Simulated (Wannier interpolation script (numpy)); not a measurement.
# Spin Hall conductivity of GaIr

GaIr in the cubic space group Pm3̄m; a = 3.004 Å. The run is a PBE calculation with spin–orbit coupling in the unnamed code; Wannier functions (5 × 5 × 5 k-points) carry it to the 105 × 105 × 105 points of the sum, with Fermi occupations at 100 K. The component σ^z_xy gives the flow along x of spin along z when the field points along y; the unit is (ħ/e) S/cm, and numbers given in ħ/2e are twice as large. In this cubic crystal one number holds for every such set of perpendicular axes, up to the sign.

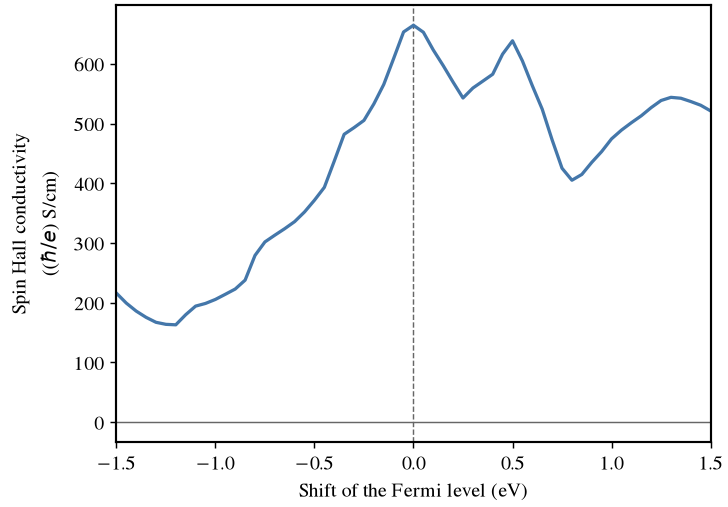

At the Fermi level the spin Hall conductivity is 665 (ħ/e) S/cm. Moving the Fermi level by 0.1 eV either way leaves it at 609 to 665 (ħ/e) S/cm. It keeps its sign over the range shown. Other potentials or Wannier functions can move such values by a tenth or more. Small kinks in the curve can come from the finite mesh. Moving along the axis means filling or emptying the same bands, so it only hints at what an alloy would do. Impurity scattering (skew scattering, side jump) isn't included.

Measured cost: 74 s on 4 threads of Intel Xeon Platinum 8488C (Sapphire Rapids), shared host (Wannier interpolation script, sums over meshes up to 105×105×105, PBE, spin-orbit, GaIr, 2 atoms, k-mesh 5×5×5, cutoff 420 eV). The earlier runs whose files it reads are not counted.
